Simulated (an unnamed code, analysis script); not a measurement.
# Holding the magnetic moment of MnHg

MnHg in the cubic space group Pm3̄m, a = 3.315 Å. The total spin moment was held at a series of values (the cell holds 2 atoms), computed with LDA in the unnamed code (a plane-wave cutoff of 420 eV and 8 × 8 × 8 k-points). The second plot shows the slope dE/dM, which is the magnetic field needed to hold each moment. Energies count from the state without a moment.

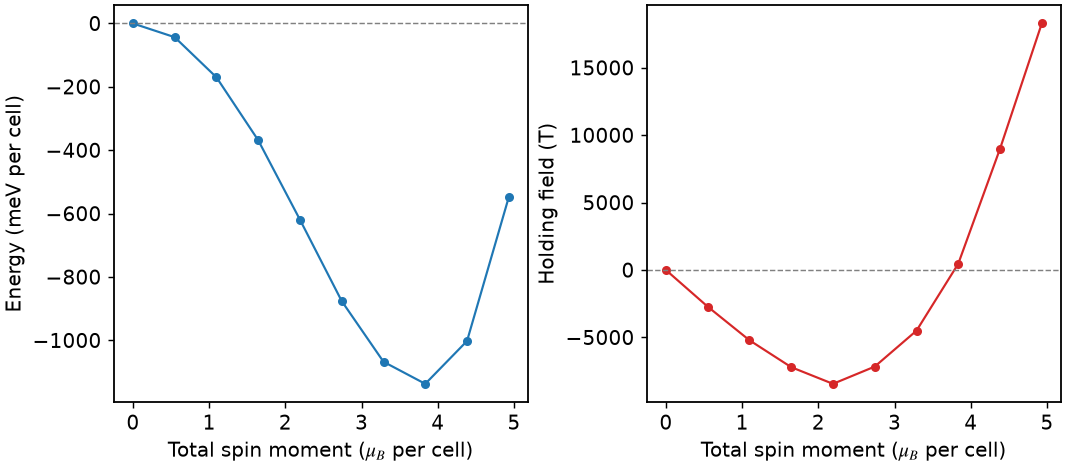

The curve falls from the start: without spin the crystal is unstable towards a moment, as by Stoner's criterion. A run with a free moment settles at 3.79 μB per cell, where the slope vanishes. The lowest point of the curve is 1140 meV below the state without spin. Holding 4.93 μB would take about 18000 T, far more than any laboratory magnet gives. Antiferromagnetic orders need runs of their own, so this doesn't tell whether one of them lies lower.

Measured cost of this study's runs, whether or not they are used above (unnamed code, SCF, MnHg, 2 atoms, k-mesh 8×8×8, cutoff 420 eV), all on 1 thread of Arm Neoverse N1, shared host:

| level | runs | wall time |
| --- | --- | --- |
| LDA, spin-polarised | 14 | 7.3 to 11 s each |
| LDA | 1 | 4.2 s |
